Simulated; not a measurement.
# SbIrN3: one candidate of a structure search

The task: take a trial cell of SbIrN3 to zero force and stress.

Program: an electronic-structure code. Level of theory: DFT PBE, scalar-relativistic, plane waves, PAW. These are calculated values, not measurements.

**1. The system as given**

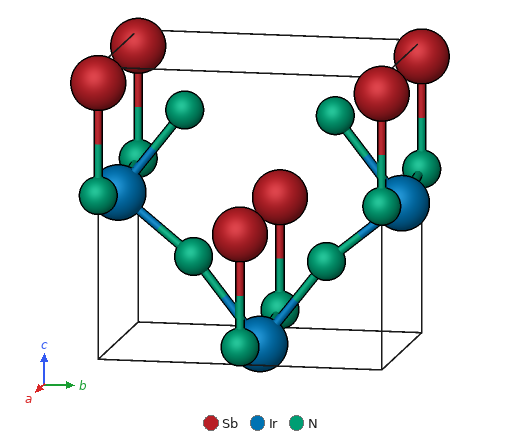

Start, viewed slightly off an axis; antimony red, iridium blue, nitrogen teal. Atoms on the faces are drawn again on the opposite ones. The cell drawn here is the conventional one.

Coordinates:

```cif
data_structure
_symmetry_space_group_name_H-M 'Amm2'
_symmetry_Int_Tables_number 38
_cell_length_a 4.1776
_cell_length_b 5.9632
_cell_length_c 6.1359
_cell_angle_alpha 90.000
_cell_angle_beta 90.000
_cell_angle_gamma 90.000
_cell_volume 152.86
loop_
_atom_site_label
_atom_site_type_symbol
_atom_site_symmetry_multiplicity
_atom_site_Wyckoff_symbol
_atom_site_fract_x
_atom_site_fract_y
_atom_site_fract_z
_atom_site_occupancy
Sb1 Sb 2 a 0.00000 0.50000 0.44502 1
Ir1 Ir 2 b 0.50000 0.50000 0.00688 1
N1 N 4 e 0.50000 0.23444 0.79759 1
N2 N 2 a 0.00000 0.50000 0.05991 1
```

The cell is invented: species swapped into a database cell of ZrPbO3 (Amm2, No. 38), with Ir on the Zr sites, Sb on the Pb sites and N on the O sites. Its size is a rough estimate.

**2. The guess as it stands, on a coarse mesh**

Input file input.yaml:

```yaml
crystal:
  lattice:
    - [4.17764397, 0.0, 0.0]
    - [0.0, 2.98161626, 3.06792894]
    - [0.0, -2.98161626, 3.06792894]
  atoms:
    - { symbol: Sb, position: [0.0, 0.94502199, 0.94502199] }
    - { symbol: Ir, position: [0.5, 0.50688303, 0.50688303], spin: 1.0 }
    - { symbol: "N", position: [0.5, 0.032034, 0.56315398] }
    - { symbol: "N", position: [0.5, 0.56315398, 0.032034] }
    - { symbol: "N", position: [0.0, 0.55990601, 0.55990601] }
basis:
  ecutwfc: 420
kpoints:
  mp_grid: { grid: [4, 4, 4] }
hamiltonian:
  xc: pbe
scf:
  occupations: { method: gaussian, width: 0.1 }
  lower_state_search: "off"
output:
  forces: true
  stress: true
  eigenvalues: true
  populations: true
magnetization:
  spin_polarized: true
```

Launch:

```console
$ dft run input.yaml --threads 1 --pin off --max-ram 2560MiB --backend cpu --events-out ev --progress --plain --runs-dir out
```

The log of the run, cut to the lines that bear on the results:

```text
Warning: RAYON_NUM_THREADS=1 ignored (pool sized by the plan → 1); use --threads N
[...]
Pseudopotentials: kind: paw
Pseudopotential: Sb, paw, valence charge 15, recommended cutoff 420 eV (normal), Sb.paw
Pseudopotential: Ir, paw, valence charge 17, recommended cutoff 420 eV (normal), Ir.paw
Pseudopotential: N, paw, valence charge 5, recommended cutoff 420 eV (normal), N.paw
Functional definition: PBE
[...]
Crystal: 5 atoms, lattice volume = 76.429 Å³
Basis set: ecut = 420 eV, 1475 PW (Γ), exchange–correlation on 60×60×60 points (8 copies of the dense FFT grid, shifted against one another)
Bands: 29, of which v1, the nominal top of the filled ones, is band 24 counted from 1 (23 counted from 0)
Symmetry: 4 space group operations
[...]
  atom   1  Sb     0.00000000     0.00000000    -2.81267543
  atom   2  Ir     0.00000000     0.00000000    -2.20590753
  atom   3  N      0.00000000     0.27504585     1.69877735
  atom   4  N      0.00000000    -0.27504585     1.69877735
  atom   5  N      0.00000000     0.00000000     1.62102554
[...]
--- Stress (GPa, compression-positive) ---
      -25.499756       0.000000       0.000000
        0.000000     -23.161972       0.000000
        0.000000       0.000000     -24.801119
  P = ⅓ Tr σ = -24.4876 GPa (-244.876 kbar)
--- Band table (eV; the first three rows and the last of 42) ---
[...]
--- Löwdin populations: 5 sites ---
  site symbol       q [e]    m [muB]
     0     Sb     14.0032    -0.0385
     1     Ir     15.6932     0.0980
     2      N      5.6931     0.2745
     3      N      5.6931     0.2745
     4      N      5.7282     0.0845
  spilling = 0.004025 (of n_electrons = 47.000000)
```

Wall time 39 s (1 thread of Arm Neoverse N1, shared host); peak memory 0.35 GiB.

Site by site:

```tsv
atom	moment in the atom's sphere (μB)	Löwdin electrons
Sb1	-0.01	14.00
Ir2	0.09	15.69
N3	0.21	5.69
N4	0.21	5.69
N5	0.07	5.73
```

The Löwdin counts miss 0.19 of the 47 electrons, which the atomic orbitals do not span, so they are no charges.

The probe gives pressure -24.5 GPa, largest force 2.81 eV/Å, gap on this mesh none (metal). A guess like this is first relaxed loosely on the coarse mesh.

[end of part 1 of 3]
